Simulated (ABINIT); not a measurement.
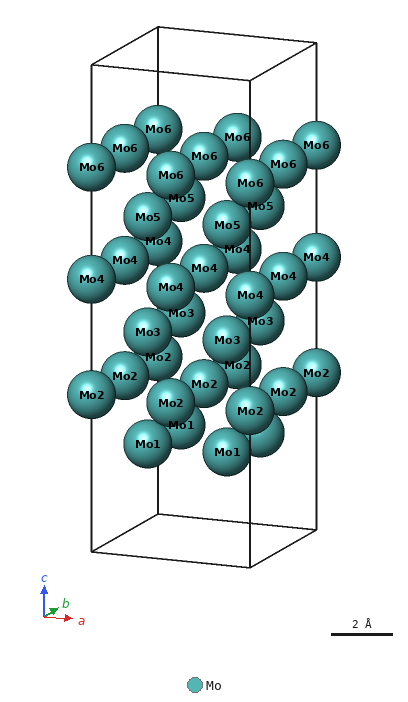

Fig. 1: The structure as given in the input (spheres-only view of the 2 × 2 repeat of the cell, with the vacuum cut short, seen slightly off an axis; atoms are numbered from 1 in the order of the input). An atom can appear more than once, as a periodic image.

**Mo: workfunction calculation (part 1 of 4)**

System: Mo (slab, 6 atoms in the cell).
Method: Kohn-Sham DFT of a periodic cell, PBE, JTH PAW PBE v2.0, no spin polarisation (ABINIT 10.8.3).

The structure derives from an entry of the Crystallography Open Database.

### The program's output
```
.Version 10.8.3 of ABINIT
 Symmetries : space group P4/n m m (#129); Bravais tP (primitive tetrag.)
================================================================================
 Values of the parameters that define the memory need of the present run
     intxc =       0    ionmov =       0      iscf =      17    lmnmax =      18
     lnmax =       6     mgfft =     180  mpssoang =       3    mqgrid =   11684
     natom =       6  nloc_mem =       2    nspden =       1   nspinor =       1
    nsppol =       1      nsym =      16    n1xccc =       1    ntypat =       1
    occopt =       3   xclevel =       2
       mpw =        3861          nfft =       72000          nkpt =          15
Pmy_natom=         2
 PAW method is used; the additional fine FFT grid is defined by:
   mgfftf=       240    nfftf =    216000
================================================================================
================================================================================

--------------------------------------------------------------------------------
------------- Echo of variables that govern the present computation ------------
--------------------------------------------------------------------------------
 -outvars: echo values of preprocessed input variables --------
            acell      1.0000000000E+00  1.0000000000E+00  1.0000000000E+00 Bohr
              amu      9.59400000E+01
          chkprim           0
      chksymtnons           0
             ecut      1.50000000E+01 Hartree
           enunit           2
              ixc          11
         kptrlatt        9    0    0      0    9    0      0    0    1
          kptrlen      4.84653580E+01
            natom           6
            nband          51
            ngfft          20      20     180
          ngfftdg          30      30     240
             nkpt          15
            nstep         120
             nsym          16
           ntypat           1
           occopt           3
        pawecutdg      3.00000000E+01 Hartree
         pawxcdev           0
        prtebands           0
           prteig           0
           prtpot           1
         prtvclmb           1
           prtvha           1
           prtvol           2
            prtwf           0
            rprim      5.3850397774E+00  0.0000000000E+00  0.0000000000E+00
                       0.0000000000E+00  5.3850397774E+00  0.0000000000E+00
                       0.0000000000E+00  0.0000000000E+00  4.7384882613E+01
          spgroup         129
           tolsym      1.00000000E-06
           tolvrs      1.00000000E-09
           tsmear      1.83746611E-03 Hartree
            typat      1  1  1  1  1  1
           useylm           1
           xangst      1.4248201640E+00  1.4248201640E+00  7.7172073759E+00
                       0.0000000000E+00  0.0000000000E+00  9.5901017537E+00
                       1.4248201640E+00  1.4248201640E+00  1.1544616510E+01
                       0.0000000000E+00  0.0000000000E+00  1.3530383493E+01
                       1.4248201640E+00  1.4248201640E+00  1.5484898249E+01
                       0.0000000000E+00  0.0000000000E+00  1.7357792627E+01
            xcart      2.6925198887E+00  2.6925198887E+00  1.4583408397E+01
                       0.0000000000E+00  0.0000000000E+00  1.8122665834E+01
                       2.6925198887E+00  2.6925198887E+00  2.1816163433E+01
                       0.0000000000E+00  0.0000000000E+00  2.5568719180E+01
                       2.6925198887E+00  2.6925198887E+00  2.9262216779E+01
                       0.0000000000E+00  0.0000000000E+00  3.2801474216E+01
             xred      5.0000000000E-01  5.0000000000E-01  3.0776500000E-01
                       0.0000000000E+00  0.0000000000E+00  3.8245670000E-01
                       5.0000000000E-01  5.0000000000E-01  4.6040345000E-01
                       0.0000000000E+00  0.0000000000E+00  5.3959655000E-01
                       5.0000000000E-01  5.0000000000E-01  6.1754330000E-01
                       0.0000000000E+00  0.0000000000E+00  6.9223500000E-01
            znucl       42.00000

================================================================================

 chkinp: Checking input parameters for consistency.

================================================================================
== DATASET  1 ==================================================================

--- !DatasetInfo
iteration_state: {dtset: 1, }
dimensions: {natom: 6, nkpt: 15, mband: 51, nsppol: 1, nspinor: 1, nspden: 1, mpw: 3861, }
cutoff_energies: {ecut:  15.0, pawecutdg:  30.0, }
electrons: {nelect:   8.40000000E+01, charge:   0.00000000E+00, occopt:   3.00000000E+00, tsmear:   1.83746611E-03, }
meta: {optdriver: 0, ionmov: 0, optcell: 0, iscf: 17, paral_kgb: 0, }
...

 Exchange-correlation functional for the present dataset will be:
  GGA: Perdew-Burke-Ernzerhof functional - ixc=11
  J.P.Perdew, K.Burke, M.Ernzerhof, PRL 77, 3865 (1996)

 Real(R)+Recip(G) space primitive vectors, cartesian coordinates (Bohr,Bohr^-1):
 R(1)=  5.3850398  0.0000000  0.0000000  G(1)=  0.1856996  0.0000000  0.0000000
 R(2)=  0.0000000  5.3850398  0.0000000  G(2)=  0.0000000  0.1856996  0.0000000
 R(3)=  0.0000000  0.0000000 47.3848826  G(3)=  0.0000000  0.0000000  0.0211038
 Unit cell volume ucvol=  1.3740978E+03 bohr^3
 Angles (23,13,12)=  9.00000000E+01  9.00000000E+01  9.00000000E+01 degrees

 Coarse grid specifications (used for wave-functions):

 getcut: wavevector=  0.0000  0.0000  0.0000  ngfft=  20  20 180
         ecut(hartree)=     15.000   => boxcut(ratio)=   2.13025

 Fine grid specifications (used for densities):

 getcut: wavevector=  0.0000  0.0000  0.0000  ngfft=  30  30 240
         ecut(hartree)=     30.000   => boxcut(ratio)=   2.05421

--- Pseudopotential description ------------------------------------------------
- pspini: atom type   1  psp file is ./Mo.GGA_PBE-JTH.xml
 Pseudopotential format is: paw10
 basis_size (lnmax)=  6 (lmn_size= 18), orbitals=   0   0   1   1   2   2
 Spheres core radius: rc_sph= 2.20740211
 Shapefunction is SIN type: shapef(r)=[sin(pi*r/rshp)/(pi*r/rshp)]**2
 Radius for shape functions =  1.91008465
 Compensation charge density is not taken into account in XC energy/potential

   1.39643982E+04                                ecore*ucvol(ha*bohr**3)
--------------------------------------------------------------------------------

================================================================================

--- !BeginCycle
iteration_state: {dtset: 1, }
solver: {iscf: 17, nstep: 120, nline: 4, wfoptalg: 10, }
tolerances: {tolvrs: 1.00E-09, }
...

     iter   Etot(hartree)      deltaE(h)  residm     nres2
 ETOT  1  -411.25549312147    -4.113E+02 1.226E+00 2.170E+01
 ETOT  2  -413.02939026047    -1.774E+00 2.464E-02 4.600E+01
 ETOT  3  -412.91895274996     1.104E-01 1.881E-02 1.028E+01
 ETOT  4  -412.89075571414     2.820E-02 6.139E-03 2.321E+00
 ETOT  5  -412.88486463046     5.891E-03 4.458E-03 7.701E-01
 ETOT  6  -412.88238345358     2.481E-03 2.561E-03 1.637E-01
 ETOT  7  -412.88099694129     1.387E-03 3.009E-03 3.363E-02
 ETOT  8  -412.88054229957     4.546E-04 2.298E-03 1.984E-02
 ETOT  9  -412.87997832282     5.640E-04 1.363E-03 1.082E-02
 ETOT 10  -412.87968186116     2.965E-04 6.536E-04 8.177E-03
 ETOT 11  -412.87937370450     3.082E-04 3.005E-04 4.601E-03
 ETOT 12  -412.87911218147     2.615E-04 4.091E-04 3.183E-03
 ETOT 13  -412.87883702672     2.752E-04 1.706E-04 2.720E-03
 ETOT 14  -412.87869829050     1.387E-04 2.403E-04 1.875E-03
 ETOT 15  -412.87851685935     1.814E-04 1.149E-04 1.399E-03
 ETOT 16  -412.87837538375     1.415E-04 1.361E-04 1.148E-03
 ETOT 17  -412.87828324094     9.214E-05 8.224E-05 1.027E-03
 ETOT 18  -412.87819752175     8.572E-05 9.157E-05 9.161E-04
 ETOT 19  -412.87810494416     9.258E-05 6.000E-05 8.001E-04
 ETOT 20  -412.87801250651     9.244E-05 6.729E-05 6.784E-04
 ETOT 21  -412.87787991190     1.326E-04 4.872E-05 4.777E-04
 ETOT 22  -412.87773482634     1.451E-04 4.937E-05 2.151E-04
 ETOT 23  -412.87768798063     4.685E-05 4.725E-05 9.765E-05
 ETOT 24  -412.87768407350     3.907E-06 3.564E-05 1.512E-05
 ETOT 25  -412.87770123671    -1.716E-05 4.607E-05 4.481E-07
 ETOT 26  -412.87770349738    -2.261E-06 2.524E-05 1.475E-07
 ETOT 27  -412.87770306719     4.302E-07 4.570E-05 8.966E-08
 ETOT 28  -412.87770365988    -5.927E-07 1.757E-05 6.873E-08
 ETOT 29  -412.87770341175     2.481E-07 4.508E-05 6.286E-08
 ETOT 30  -412.87770364226    -2.305E-07 1.223E-05 4.443E-08
 ETOT 31  -412.87770354217     1.001E-07 4.406E-05 3.961E-08
 ETOT 32  -412.87770355009    -7.917E-09 8.854E-06 3.452E-08
 ETOT 33  -412.87770366958    -1.195E-07 4.313E-05 1.197E-08
 ETOT 34  -412.87770364099     2.859E-08 8.593E-06 7.491E-09
 ETOT 35  -412.87770369528    -5.429E-08 4.194E-05 3.324E-09
 ETOT 36  -412.87770373243    -3.715E-08 8.299E-06 9.821E-10

 At SCF step   36       nres2   =  9.82E-10 < tolvrs=  1.00E-09 =>converged.

 Cartesian components of stress tensor (hartree/bohr^3)
  sigma(1 1)=  6.89369369E-05  sigma(3 2)=  0.00000000E+00
  sigma(2 2)=  6.89369369E-05  sigma(3 1)=  0.00000000E+00
  sigma(3 3)=  5.17483141E-06  sigma(2 1)=  0.00000000E+00

--- !ResultsGS
iteration_state: {dtset: 1, }
comment   : Summary of ground state results
lattice_vectors:
- [  5.3850398,   0.0000000,   0.0000000, ]
- [  0.0000000,   5.3850398,   0.0000000, ]
- [  0.0000000,   0.0000000,  47.3848826, ]
lattice_lengths: [   5.38504,    5.38504,   47.38488, ]
lattice_angles: [ 90.000,  90.000,  90.000, ] # degrees, (23, 13, 12)
lattice_volume:   1.3740978E+03
convergence: {deltae: -3.715E-08, res2:  9.821E-10, residm:  8.299E-06, diffor: null, }
etotal    :  -4.12877704E+02
entropy   :   0.00000000E+00
fermie    :   1.44866988E-01
cartesian_stress_tensor: # hartree/bohr^3
- [  6.89369369E-05,   0.00000000E+00,   0.00000000E+00, ]
- [  0.00000000E+00,   6.89369369E-05,   0.00000000E+00, ]
- [  0.00000000E+00,   0.00000000E+00,   5.17483141E-06, ]
pressure_GPa:  -1.4029E+00
xred      :
- [  5.0000E-01,   5.0000E-01,   3.0776E-01, Mo]
- [  0.0000E+00,   0.0000E+00,   3.8246E-01, Mo]
- [  5.0000E-01,   5.0000E-01,   4.6040E-01, Mo]
- [  0.0000E+00,   0.0000E+00,   5.3960E-01, Mo]
- [  5.0000E-01,   5.0000E-01,   6.1754E-01, Mo]
- [  0.0000E+00,   0.0000E+00,   6.9224E-01, Mo]
cartesian_forces: # hartree/bohr
- [  1.17192955E-30,   1.55036513E-30,   2.48675418E-05, ]
- [ -0.00000000E+00,  -6.10379974E-32,   4.41011834E-05, ]
- [ -0.00000000E+00,  -6.10379974E-32,   2.21417713E-05, ]
- [ -0.00000000E+00,  -6.10379974E-32,  -2.21417713E-05, ]
- [ -0.00000000E+00,  -6.10379974E-32,  -4.41011834E-05, ]
- [ -1.17192955E-30,  -1.30621314E-30,  -2.48675418E-05, ]
force_length_stats: {min:   2.21417713E-05, max:   4.41011834E-05, mean:   3.03701655E-05, }
...

 Integrated electronic density in atomic spheres:
 ------------------------------------------------
 Atom  Sphere_radius  Integrated_density
    1        2.20740         11.28288819
    2        2.20740         11.30492907
    3        2.20740         11.28153017
    4        2.20740         11.28153017
    5        2.20740         11.30492907
    6        2.20740         11.28288819

================================================================================

 ----iterations are completed or convergence reached----

 Mean square residual over all n,k,spin=   20.680E-09; max=  82.987E-07
   0.0000  0.0000  0.0000    1  4.24992E-10 kpt; spin; max resid(k); each band:
  9.26E-14 9.78E-14 1.13E-13 7.22E-14 4.27E-14 3.40E-14 4.76E-14 6.55E-14
  9.50E-14 8.16E-14 6.34E-14 6.34E-14 7.54E-14 7.54E-14 1.09E-13 1.09E-13
  4.57E-14 1.04E-13 1.04E-13 5.45E-14 5.45E-14 3.26E-14 5.13E-14 5.13E-14
  1.23E-13 3.78E-13 1.40E-14 4.67E-13 1.58E-13 2.13E-14 2.79E-13 1.87E-14
  3.28E-14 3.20E-14 1.21E-14 2.07E-14 2.07E-14 1.37E-14 1.24E-11 2.73E-11
  2.63E-14 2.63E-14 6.69E-14 6.69E-14 4.25E-10 4.77E-11 3.44E-13 7.53E-14
  7.61E-14 6.86E-12 1.02E-10
   0.1111  0.0000  0.0000    1  6.41692E-08 kpt; spin; max resid(k); each band:
  9.29E-14 1.06E-13 1.10E-13 7.44E-14 4.37E-14 3.32E-14 5.01E-14 6.59E-14
  8.69E-14 8.27E-14 6.19E-14 7.94E-14 6.37E-14 7.35E-14 5.42E-14 1.19E-13
  1.09E-13 1.00E-13 4.05E-14 6.76E-14 2.95E-14 5.47E-14 5.52E-14 4.98E-14
  1.13E-13 3.44E-13 1.57E-14 4.35E-13 1.67E-13 2.61E-14 2.84E-13 1.96E-14
  3.89E-14 6.82E-14 1.98E-13 8.73E-12 2.45E-11 1.99E-14 9.50E-12 3.17E-11
  3.01E-14 8.67E-11 2.67E-11 6.32E-14 6.44E-11 1.48E-11 1.17E-13 3.25E-10
  8.42E-09 4.19E-10 6.42E-08
   0.2222  0.0000  0.0000    1  2.25968E-07 kpt; spin; max resid(k); each band:
  1.02E-13 1.03E-13 9.99E-14 6.54E-14 4.05E-14 3.09E-14 6.72E-14 5.88E-14
  6.92E-14 7.50E-14 1.03E-13 9.71E-14 9.97E-14 1.05E-13 6.54E-14 7.15E-14
  1.11E-13 4.83E-14 4.92E-14 9.64E-14 5.34E-14 5.60E-14 4.61E-14 4.76E-14
  6.95E-14 1.67E-13 2.27E-13 1.79E-14 1.86E-13 3.10E-13 4.50E-14 7.53E-14
  3.37E-14 3.77E-13 2.70E-14 5.15E-12 7.37E-12 6.24E-14 2.56E-13 2.01E-14
  2.44E-14 3.70E-12 2.79E-14 5.48E-12 5.87E-14 9.22E-13 1.38E-10 4.27E-11
  6.14E-14 8.27E-14 2.26E-07
   0.3333  0.0000  0.0000    1  3.45830E-08 kpt; spin; max resid(k); each band:
  1.06E-13 9.79E-14 6.77E-14 4.35E-14 3.08E-14 2.61E-14 4.91E-14 7.28E-14
  5.53E-14 9.48E-14 8.36E-14 1.26E-13 1.16E-13 9.37E-14 7.07E-14 5.99E-14
  6.97E-14 1.11E-13 6.06E-14 8.93E-14 2.93E-14 4.88E-14 5.00E-14 4.37E-14
  2.62E-14 3.22E-14 4.91E-14 1.38E-13 1.89E-13 8.76E-14 1.93E-13 3.25E-13
  1.51E-13 4.80E-13 1.23E-12 1.89E-12 2.41E-14 2.11E-14 2.20E-14 2.01E-14
  1.22E-12 2.66E-14 3.92E-13 5.31E-14 1.76E-12 3.31E-13 5.91E-14 5.31E-14
  6.87E-13 1.08E-10 3.46E-08
   0.4444  0.0000  0.0000    1  1.88932E-07 kpt; spin; max resid(k); each band:
  9.35E-14 9.71E-14 7.76E-15 8.54E-15 1.31E-14 1.37E-14 5.29E-14 7.07E-14
  6.09E-14 9.15E-14 1.28E-13 1.10E-13 1.02E-13 9.07E-14 6.54E-14 5.70E-14
  9.88E-14 6.31E-14 1.10E-13 4.97E-14 4.45E-14 4.32E-14 2.78E-14 3.04E-14
  3.04E-14 2.57E-14 4.82E-14 3.49E-14 8.56E-14 8.03E-14 9.39E-14 6.64E-14
  1.10E-13 4.55E-13 5.70E-14 2.20E-14 2.16E-14 7.70E-14 2.27E-13 1.47E-13
  2.10E-14 2.25E-14 1.35E-12 2.04E-13 4.40E-14 4.81E-14 8.35E-13 3.46E-13
  9.49E-14 2.87E-13 1.89E-07
   0.1111  0.1111  0.0000    1  7.98892E-08 kpt; spin; max resid(k); each band:
  9.36E-14 9.86E-14 1.07E-13 7.04E-14 4.31E-14 3.25E-14 5.21E-14 6.67E-14
  8.28E-14 8.12E-14 6.33E-14 7.59E-14 9.19E-14 7.73E-14 1.10E-13 7.69E-14
  1.15E-13 1.05E-13 3.69E-14 5.95E-14 5.60E-14 4.42E-14 5.21E-14 5.39E-14
  1.07E-13 3.09E-13 1.61E-14 4.69E-13 1.52E-13 2.24E-14 3.27E-13 1.99E-14
  3.37E-14 3.31E-14 1.97E-14 7.81E-12 2.36E-11 2.38E-14 2.49E-14 5.56E-14
  7.88E-12 1.83E-14 2.22E-11 1.37E-10 4.70E-14 3.49E-11 7.93E-12 1.05E-11
  1.19E-11 1.11E-09 7.99E-08
   0.2222  0.1111  0.0000    1  1.22661E-10 kpt; spin; max resid(k); each band:
  1.01E-13 9.82E-14 9.84E-14 6.24E-14 3.90E-14 3.02E-14 6.80E-14 6.23E-14
  6.78E-14 7.49E-14 8.45E-14 1.01E-13 8.23E-14 1.14E-13 9.00E-14 1.05E-13
  7.45E-14 9.61E-14 3.94E-14 7.22E-14 5.31E-14 5.19E-14 4.38E-14 5.68E-14
  6.55E-14 1.79E-13 1.82E-14 2.52E-13 1.43E-13 3.20E-13 3.87E-14 7.09E-14
  4.24E-14 3.46E-14 1.09E-13 2.46E-12 5.07E-12 1.41E-12 1.06E-12 3.67E-14
  5.05E-14 3.23E-12 1.51E-12 1.15E-11 1.35E-12 4.49E-12 7.06E-11 1.72E-11
  7.46E-11 7.67E-11 1.23E-10
   0.3333  0.1111  0.0000    1  3.70981E-11 kpt; spin; max resid(k); each band:
  1.06E-13 9.71E-14 6.27E-14 4.08E-14 2.93E-14 2.54E-14 5.04E-14 7.26E-14
  5.44E-14 9.49E-14 1.21E-13 7.67E-14 1.10E-13 1.01E-13 8.54E-14 8.25E-14
  3.08E-14 1.03E-13 4.45E-14 6.94E-14 6.77E-14 3.35E-14 4.31E-14 5.48E-14
  2.58E-14 3.44E-14 5.24E-14 1.40E-13 3.66E-14 1.69E-13 1.94E-13 1.92E-13
  6.57E-14 1.57E-13 3.50E-13 7.31E-13 2.45E-14 3.75E-14 8.24E-13 4.98E-14
  2.48E-12 1.80E-12 7.42E-14 4.42E-13 3.99E-13 1.01E-13 4.23E-13 8.17E-13
  3.71E-11 6.89E-12 3.54E-11
```

Timing: the ABINIT run behind this took 1.8 min of wall time on 4 MPI ranks of Arm Neoverse V2. The command was `mpirun --bind-to none -np 4 abinit run.abi > log 2>&1`. The host was shared with other jobs, which can slow a run.
